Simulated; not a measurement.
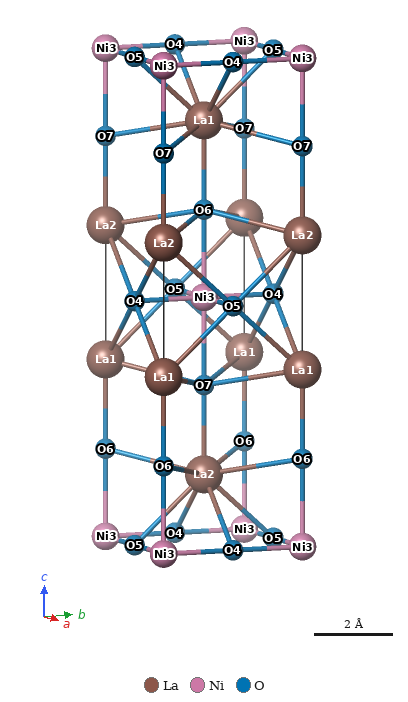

Fig. 1: The structure (ball-and-stick view of the cell 2 times as large as that of the calculation, set on its symmetry axes, seen slightly off an axis; atoms are numbered from 1 in the order of the input). An atom can appear more than once, as a periodic image.

# Single-point calculation, with input and output: La₂NiO₄

- system: La₂NiO₄ (I4/mmm, 7 atoms in the cell)
- method: DFT PBE+U, scalar-relativistic, plane waves, PAW, Ueff = 6.2 eV on Ni d, spin-polarised

The structure derives from an entry of the Crystallography Open Database. Figures and captions count atoms from 1; the log counts them from 0 in places.

### Log
```
basis.fft_grid_basis auto: the FFT boxes are laid along the combinations [[1, 0, 1], [0, 1, 1], [0, 0, 1]] of the cell's own vectors, 3.889, 3.889 and 6.931 Å long. The dense box has 27×27×48 points. Along the cell's own vectors, as sized, it would have 48×48×48, 3.16 times as many. Of the 16 symmetry operations that the crystal satisfies within crystal.symmetry.tolerance (time reversal apart; of a slab, those that keep its plane) the dense box along the cell's own vectors carries 16, and the one as laid loses 12 of those. basis.fft_grid_basis: typed keeps the cell's own vectors: state it where this run's energies or levels are differenced outside the engine with another run's, or held beside a run that keeps those vectors.
La: projections on atomic orbitals take those of the free atom [Kr 4d10] 4f0 5s2 5p6 5d1 6s2, of charge +0.00 (hamiltonian.pseudopotentials.projection_atoms); the dataset's partial waves leave at most 1.9e-5 of an orbital's norm unspanned inside its sphere
Ni: projections on atomic orbitals take those of the free atom [Ne] 3s2 3p6 3d8 4s2, of charge +0.00 (hamiltonian.pseudopotentials.projection_atoms); the dataset's partial waves leave at most 1.6e-6 of an orbital's norm unspanned inside its sphere
O: projections on atomic orbitals take those of the free atom [He] 2s2 2p4, of charge +0.00 (hamiltonian.pseudopotentials.projection_atoms); the dataset's partial waves leave at most 1.9e-8 of an orbital's norm unspanned inside its sphere
Engine: dft, aarch64-unknown-linux-gnu
Pseudopotentials: kind: paw
Pseudopotential: La, paw, valence charge 11, recommended cutoff 420 eV (normal), La.paw
Pseudopotential: Ni, paw, valence charge 18, recommended cutoff 420 eV (normal), Ni.paw
Pseudopotential: O, paw, valence charge 6, recommended cutoff 420 eV (normal), O.paw
Functional definition: PBE
  parameter kappa = 0.804
  parameter beta = 0.06672455060314922
  exchange = pbe_x(kappa = kappa, mu = beta*pi^2/3)
  correlation = pbe_c(beta = beta)
Crystal: 7 atoms, lattice volume = 96.223 Å³
Basis set: ecut = 420 eV, 1921 PW (Γ), FFT grids on a1+a3, a2+a3, a3, exchange–correlation on 54×54×96 points (8 copies of the dense FFT grid, shifted against one another)
Bands: 40, of which v1, the nominal top of the filled ones, is band 32 counted from 1 (31 counted from 0)
Symmetry: 16 space group operations
Space group: I4/mmm (ITA 139), of the structure as read, at distance tolerance 4.6e-5 Å
Magnetic group: BNS 139.531 (UNI 1191), of the structure as read, at distance tolerance 4.6e-5 Å
k-points: 30 of 216
Non-local potential: La, projectors of the file, l = 0: 3, l = 1: 2, l = 2: 2, l = 3: 3
Non-local potential: Ni, projectors of the file, l = 0: 3, l = 1: 2, l = 2: 3, l = 3: 1
Non-local potential: O, projectors of the file, l = 0: 2, l = 1: 2, l = 2: 1
PAW form: soft (Blöchl's): semilocal exchange-correlation on the pseudo side does not see the compensation charge
PAW one-centre angular grid: La, 590 points (default); XC on 64 Gauss nodes
PAW one-centre angular grid: Ni, 590 points (default); XC on 64 Gauss nodes
PAW one-centre angular grid: O, 110 points (default); XC on 64 Gauss nodes
Initial density: superposition of atomic densities (chi_scale 0.1, normalization cell, long waves kept (reshape's long-wave potential 0.06 eV rms))
Starting moments: Σ|m| = 2 μB on 1 of 7 sites
Initial wavefunctions: pseudopotential atomic-orbital guess
Functional: x = pbe(κ = 0.804, μ = 0.2195149727645171), c = pbe(β = 0.06672455060314922)
SCF iter   1: F=—  HF=-20616.034611 eV  |F-HF|=—  |Δ(HF+E_count)|=         —  Δρ=1.40e-1 (↑4.21e-2 ↓1.40e-1)  dr2=1.97e1  dr2_m=3.37e0  M=0.967 μB ∫|m|=0.982 μB  β_m=0.30  ethr=3.10e-3  ⟨swp⟩=4.1  Hψ=8118  notcnv=0
preconditioner: auto → Kerker (q_TF=auto, 2.549 Å⁻¹)  [metal: Δε(μ)=0.036 eV  Ē_g=10.295 eV  σ=0.100 eV  W_gap=0.20  n_scr=32 (ndim 8)  ℏωp=27.3 eV  f_vac=0.000  D(μ)=2.64/eV (n_scr^D=20)]
spin=Collinear: Kerker preconditioning applied to the charge; magnetization (m = ρ↑ − ρ↓) channel mixes plain (no charge-response kernel on spin).
SCF iter   2: F=—  HF=-20614.412185 eV  |F-HF|=—  |Δ(HF+E_count)|=    1.62e0  Δρ=3.38e-2 (↑3.38e-2 ↓3.32e-2)  dr2=1.17e0  dr2_m=4.41e-1  M=1.702 μB ∫|m|=1.796 μB  β_m=0.30  ethr=3.10e-3  ⟨swp⟩=3.8  Hψ=5680  notcnv=0  defer=129
Mixer restart at iter 2: flushing history
spin-set hold released at iteration 2 (the charge has settled, or the pull on large starting moments outlasts its swing): the magnetisation degrees of freedom join the quasi-Newton model from the next iteration; the mixer history was flushed
SCF iter   3: F=—  HF=-20615.016069 eV  |F-HF|=—  |Δ(HF+E_count)|=   6.04e-1  Δρ=2.67e-2 (↑1.65e-2 ↓2.67e-2)  dr2=5.24e-1  dr2_m=2.20e-1  M=1.785 μB ∫|m|=1.829 μB  β_m=0.56  ethr=1.83e-3  ⟨swp⟩=3.1  Hψ=5235  notcnv=0  defer=117
SCF iter   4: F=—  HF=-20616.299582 eV  |F-HF|=—  |Δ(HF+E_count)|=    1.28e0  Δρ=2.83e-2 (↑9.74e-3 ↓2.83e-2)  dr2=8.73e-1  dr2_m=9.92e-2  M=1.972 μB ∫|m|=2.017 μB  β_m=0.52  ethr=8.19e-4  ⟨swp⟩=4.5  Hψ=4971  notcnv=0  defer=108
SCF iter   5: F=—  HF=-20616.356920 eV  |F-HF|=—  |Δ(HF+E_count)|=   5.73e-2  Δρ=1.39e-2 (↑4.03e-3 ↓1.39e-2)  dr2=1.84e-1  dr2_m=5.36e-2  M=1.979 μB ∫|m|=2.023 μB  β_m=0.76  ethr=8.19e-4  ⟨swp⟩=3.1  Hψ=4762  notcnv=0  defer=114
SCF iter   6: F=—  HF=-20616.359815 eV  |F-HF|=—  |Δ(HF+E_count)|=   2.89e-3  Δρ=5.31e-3 (↑3.57e-3 ↓5.31e-3)  dr2=6.06e-2  dr2_m=4.87e-3  M=1.995 μB ∫|m|=2.037 μB  β_m=0.70  ethr=2.87e-4  ⟨swp⟩=3.3  Hψ=4311  notcnv=0  defer=151
SCF iter   7: F=—  HF=-20616.351715 eV  |F-HF|=—  |Δ(HF+E_count)|=   8.10e-3  Δρ=1.43e-3 (↑1.23e-3 ↓1.43e-3)  dr2=4.32e-3  dr2_m=1.95e-4  M=1.997 μB ∫|m|=2.036 μB  β_m=0.85  ethr=9.47e-5  ⟨swp⟩=2.1  Hψ=4122  notcnv=0  defer=151
SCF iter   8: F=—  HF=-20616.352955 eV  |F-HF|=—  |Δ(HF+E_count)|=   1.24e-3  Δρ=1.28e-3 (↑4.88e-4 ↓1.28e-3)  dr2=1.55e-3  dr2_m=2.34e-4  M=1.998 μB ∫|m|=2.037 μB  β_m=0.93  ethr=6.76e-6  ⟨swp⟩=2.0  Hψ=3883  notcnv=0  defer=148
SCF iter   9: F=—  HF=-20616.353236 eV  |F-HF|=—  |Δ(HF+E_count)|=   2.82e-4  Δρ=4.52e-4 (↑3.60e-4 ↓4.52e-4)  dr2=5.55e-4  dr2_m=1.87e-5  M=1.998 μB ∫|m|=2.037 μB  β_m=0.79  ethr=2.42e-6  ⟨swp⟩=2.0  Hψ=3758  notcnv=0  defer=148
SCF iter  10: F=—  HF=-20616.353194 eV  |F-HF|=—  |Δ(HF+E_count)|=   4.21e-5  Δρ=1.53e-4 (↑1.43e-4 ↓1.53e-4)  dr2=8.34e-5  dr2_m=5.98e-6  M=1.998 μB ∫|m|=2.037 μB  β_m=0.90  ethr=8.67e-7  ⟨swp⟩=2.0  Hψ=3457  notcnv=0  defer=148
SCF iter  11: F=—  HF=-20616.353226 eV  |F-HF|=—  |Δ(HF+E_count)|=   3.14e-5  Δρ=4.00e-5 (↑3.69e-5 ↓4.00e-5)  dr2=2.25e-5  dr2_m=3.25e-8  M=1.998 μB ∫|m|=2.037 μB  β_m=0.95  ethr=1.30e-7  ⟨swp⟩=2.0  Hψ=3950  notcnv=0  defer=148
SCF iter  12: F=—  HF=-20616.353224 eV  |F-HF|=—  |Δ(HF+E_count)|=   1.51e-6  Δρ=2.01e-5 (↑1.61e-5 ↓2.01e-5)  dr2=4.71e-6  dr2_m=6.49e-8  M=1.998 μB ∫|m|=2.037 μB  β_m=0.97  ethr=3.52e-8  ⟨swp⟩=2.2  Hψ=3606  notcnv=0  defer=148
SCF iter  13: F=—  HF=-20616.353223 eV  |F-HF|=—  |Δ(HF+E_count)|=   1.07e-6  Δρ=5.64e-6 (↑5.64e-6 ↓5.24e-6)  dr2=1.49e-7  dr2_m=1.01e-8  M=1.998 μB ∫|m|=2.037 μB  β_m=0.98  ethr=7.37e-9  ⟨swp⟩=2.0  Hψ=3536  notcnv=0  defer=148
SCF iter  14: F=—  HF=-20616.353223 eV  |F-HF|=—  |Δ(HF+E_count)|=   1.01e-7  Δρ=1.32e-5 (↑9.56e-6 ↓1.32e-5)  dr2=2.86e-7  dr2_m=5.94e-9  M=1.998 μB ∫|m|=2.037 μB  β_m=0.98  ethr=1.56e-10  ⟨swp⟩=15.9  Hψ=13553  notcnv=0
SCF iter  15: F=-20616.353223 eV  HF=-20616.353223 eV  |F-HF|=1.22e-8  |Δ(HF+E_count)|=   8.01e-8  Δρ=2.72e-6 (↑2.50e-6 ↓2.72e-6)  dr2=1.88e-8  dr2_m=4.16e-10  M=1.998 μB ∫|m|=2.037 μB  ethr=1.56e-10  ⟨swp⟩=3.1  Hψ=9254  notcnv=0
SCF 1 converged in 15 iterations: F = -20616.353223 eV  dr2 = 1.88e-8
  greatest PAW one-centre occupation: 1.002 electrons in one spin orbital (limit 2), on the Ni atom at site 2 (counted from 0), in its partial waves of l = 1
```

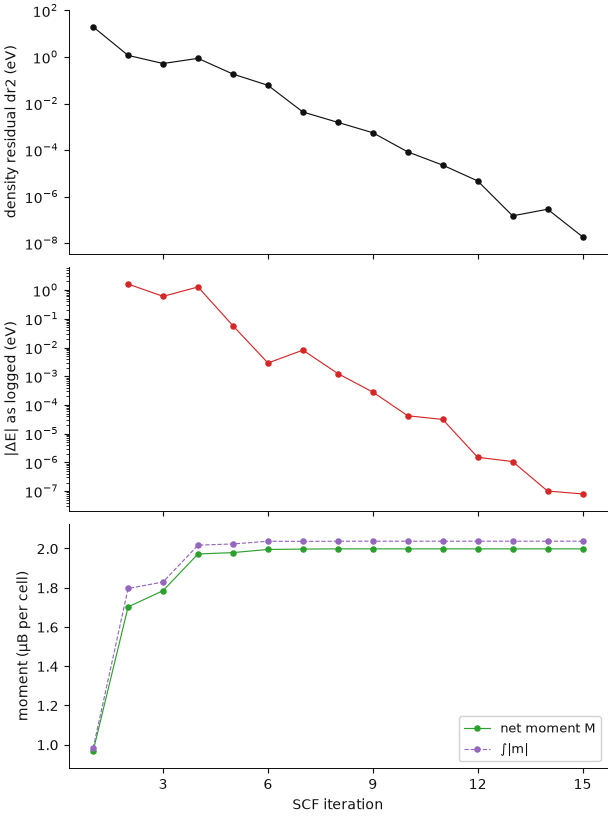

Fig. 2: Convergence of the self-consistent field: density residual dr2, size of the energy change and magnetic moment against the SCF iteration. The residual falls almost steadily, with no more than small rises. The net moment goes from 1.0 to 2.0 μB per cell.

```
SCF converged after 15 iterations
Magnetization: 1.9979 μB (32.9989 up, 31.0011 down)
Absolute magnetization: 2.0367 μB (∫|ρ↑−ρ↓|, with the PAW one-centre terms)
Spin contamination: 0.0042 ħ² per cell (⟨S²⟩ above its minimum at these occupations)
Per-site moments (μB) at R_I (Å): [(0.0025543172352047597, 0.9595387895939999), (0.0025543172352047554, 0.9595387895940002), (1.6656697391513282, 0.8020808070000001), (0.07088558928803325, 0.8020808070000001), (0.0708855892880334, 0.8020808070000001), (0.04242266906678257, 0.9432665234685), (0.04242266906678297, 0.9432665234685)]
Free energy (F): -20616.353223 eV
Harris-Foulkes:  -20616.353223 eV  (|F-HF|=1.22e-8)
Internal energy: -20616.352754 eV  (E = F + TS)
E sigma→0 (E₀):  -20616.352988 eV
Entropy (-TS):   -0.000469 eV (-0.067 meV/atom)
Fermi energy:    13.553147 eV
--- Per-component energies (eV) ---
  E_band       = -356.490335
  E_kinetic    = 1360.024269
  E_local      = -7257.689494  (includes V_loc(G=0)·N_el)
  E_nonlocal   = 1025.266814
  E_hartree    = 3057.855805
  E_xc         = -659.420547
  E_vxc        = -782.122991  (∫ρ·V_xc dr)
  E_hubbard    = 0.951907  (on-site DFT+U / exact-exchange correction)
  E_vhub       = -23.637682  (the Hubbard potential's part of the band-sum identity)
  E_paw        = -13095.437194  (= ΣΔE_a)
  E_vpaw       = -794.056068  (= ΣTr[D̂ρ^β])
  E_aug_tail   = 0.010205  (compensation charges beyond the density's cutoff)
  E_ewald      = -5047.914519
  E_smearing   = -0.000469  (= −TS)
  E_closure    = -0.000000  (closes the sum)
  Σ components = -20616.353223   (vs F -20616.353223, Δ=0.00e0)
--- Forces (eV/Å), atoms counted from 1 ---
  atom   1  La     0.00000000     0.00000000     0.23102636
  atom   2  La     0.00000000     0.00000000    -0.23102636
  atom   3  Ni    -0.00000000     0.00000000    -0.00000000
  atom   4  O      0.00000000     0.00000000     0.00000000
  atom   5  O      0.00000000     0.00000000     0.00000000
  atom   6  O      0.00000000     0.00000000    -0.01589445
  atom   7  O      0.00000000     0.00000000     0.01589445
  max |Σ_I F_I| component: 8.33e-17 eV/Å
--- Stress (GPa, compression-positive) ---
        2.831563      -0.000000       0.000000
       -0.000000       2.831563      -0.000000
        0.000000      -0.000000      -1.346530
  P = ⅓ Tr σ = 1.4389 GPa (14.389 kbar)
--- Band table (eV; the first three rows and the last of 60) ---
  k-point 0 ↑: bands = ["-92.1178", "-52.6227", "-52.4319", "-52.4319", "-19.2598", "-19.0693", "-6.7448", "-5.2494", "-5.1209", "-4.9650", "-2.7321", "-2.7321", "-2.6848", "-2.6848", "-2.0718", "-1.5064", "5.9837", "6.9445", "6.9445", "7.0186", "7.1945", "7.6933", "7.6933", "8.0526", "8.9588", "9.4741", "9.8204", "9.8204", "9.9409", "9.9409", "10.7155", "10.7155", "11.0353", "14.2785", "15.0946", "15.1799", "15.6035", "15.6581", "15.6796", "15.6796"]
  k-point 1 ↑: bands = ["-92.1178", "-52.6227", "-52.4320", "-52.4320", "-19.2181", "-19.0566", "-6.5017", "-5.4915", "-5.3226", "-5.1897", "-2.9023", "-2.5985", "-2.5334", "-2.3876", "-1.9461", "-1.7287", "5.8041", "5.9050", "6.5403", "6.6036", "6.7730", "7.3130", "8.3980", "9.0349", "9.4325", "9.4679", "9.6407", "9.6412", "9.9852", "10.0798", "10.2687", "11.0317", "11.1674", "14.7088", "15.2035", "15.4813", "15.6099", "15.6909", "15.7055", "15.7552"]
  k-point 2 ↑: bands = ["-92.1178", "-52.6227", "-52.4322", "-52.4322", "-19.1368", "-19.0319", "-6.0256", "-5.6517", "-5.5403", "-5.2866", "-3.2217", "-2.7787", "-2.4090", "-2.3118", "-2.1944", "-1.8648", "4.8468", "5.0628", "6.0157", "6.4322", "6.5497", "6.8515", "9.1033", "9.1795", "9.3072", "9.7431", "9.9039", "10.1001", "10.2526", "10.4273", "10.7894", "11.0840", "12.5268", "15.3141", "15.3725", "15.5430", "15.5708", "15.6420", "15.6543", "15.7125"]
  k-point 29 ↓: bands = ["-89.9009", "-50.4623", "-50.2691", "-50.2691", "-19.1657", "-19.1620", "-6.5427", "-5.3904", "-4.6487", "-4.5351", "-2.8680", "-2.8680", "-2.5358", "-2.5358", "-1.9293", "-1.8323", "7.7982", "7.7982", "7.8878", "7.8878", "8.0143", "8.6105", "9.0723", "9.4645", "9.4645", "9.5432", "10.0818", "10.4595", "10.4595", "10.8884", "10.8884", "13.6077", "14.7832", "15.1342", "15.4235", "15.4608", "15.6249", "15.6429", "15.7069", "15.7069"]
Occupation matrices written to [file]
--- Löwdin populations: 7 sites ---
  site symbol       q [e]    m [muB]
     0     La     10.1155     0.0004
     1     La     10.1155     0.0004
     2     Ni     16.6966     1.6907
     3      O      6.7606     0.1042
     4      O      6.7606     0.1042
     5      O      6.6694     0.0464
     6      O      6.6694     0.0464
  spilling = 0.003316 (of n_electrons = 64.000000)
```

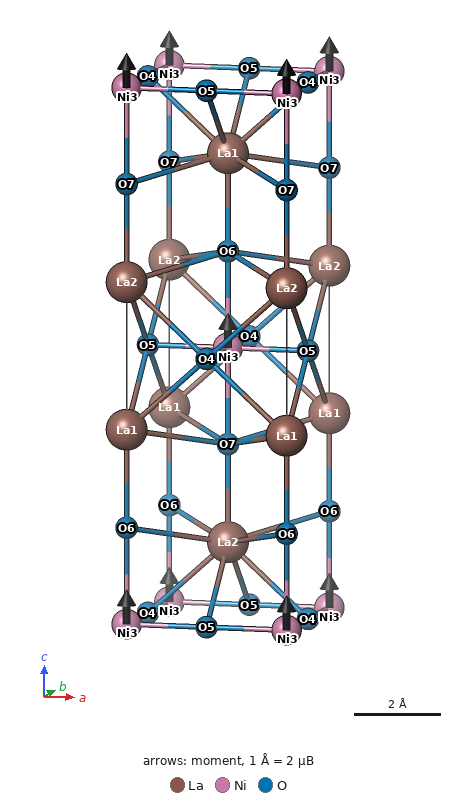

Fig. 3: Magnetic moments of the sites as black arrows (ball-and-stick view of the cell 2 times as large as that of the calculation, set on its symmetry axes, seen at an oblique angle; atoms are numbered from 1 in the order of the input); small moments hardly show. The run is collinear, so the axis drawn is arbitrary. Site moments: Ni3 (1.67 μB); O4, O5 (0.07 μB). They are counted near the atoms and needn't add up to the moment of the cell.

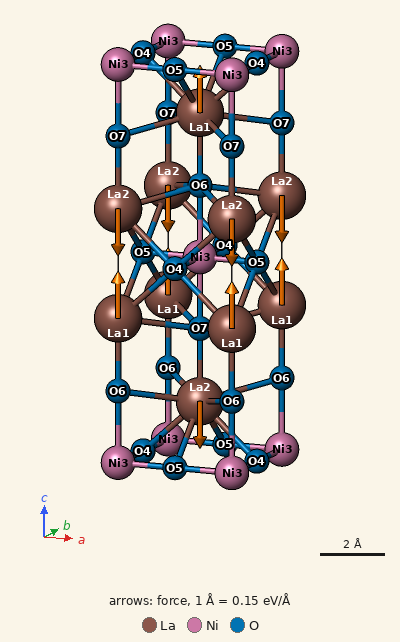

Fig. 4: Forces on the atoms as orange arrows (ball-and-stick view of the cell 2 times as large as that of the calculation, set on its symmetry axes, seen slightly off an axis; atoms are numbered from 1 in the order of the input); the smallest are left out. The largest act on La1, La2 (0.23 eV/Å). The geometry is not a stationary point of this energy.

This output came from the following input.

### The input
```yaml
crystal:
  lattice:
    - [-1.94443832, 1.94443832, 6.3625674]
    - [1.94443832, -1.94443832, 6.3625674]
    - [1.94443832, 1.94443832, -6.3625674]
  atoms:
    - { symbol: La, position: [0.3625, 0.3625, 0.0] }
    - { symbol: La, position: [0.6375, 0.6375, 0.0] }
    - { symbol: Ni, position: [0.0, 0.0, 0.0], spin: 2.0 }
    - { symbol: O, position: [0.5, 0.0, 0.5] }
    - { symbol: O, position: [0.0, 0.5, 0.5] }
    - { symbol: O, position: [0.1797, 0.1797, 0.0] }
    - { symbol: O, position: [0.8203, 0.8203, 0.0] }
basis:
  ecutwfc: 420
kpoints:
  mp_grid: { grid: [6, 6, 6] }
hamiltonian:
  xc: pbe
  hubbard: { sites: [{ species: Ni, l: d, u_eff: 6.2 }] }
scf:
  occupations: { method: gaussian, width: 0.1 }
  lower_state_search: "off"
output:
  forces: true
  stress: true
  eigenvalues: true
  populations: true
magnetization:
  spin_polarized: true
```

Launch command:
```bash
dft run input.yaml --threads 8 --pin off --max-ram 14336MiB --backend cpu --events-out ev --progress --plain --runs-dir out
```

### Results in brief

- outcome: converged
- space group (tolerance 0.01 Å): I4/mmm (139)
- electrons treated: 64
- free energy: −20616.3532 eV
- Fermi energy: 13.553 eV
- gap on the k-point mesh: 0.16 eV
- net moment of the cell: 2.00 μB
- integrated absolute moment: 2.04 μB
- pressure: 1.44 GPa
- largest force (length of the vector): 0.231 eV/Å
- hardware: 8 threads of Arm Neoverse V1, 24 GiB of memory available, shared host
- wall time: 5.3 s (CPU time 38 s)
- peak memory: 0.82 GiB

### Remarks

The electronic state found may not be the lowest one.
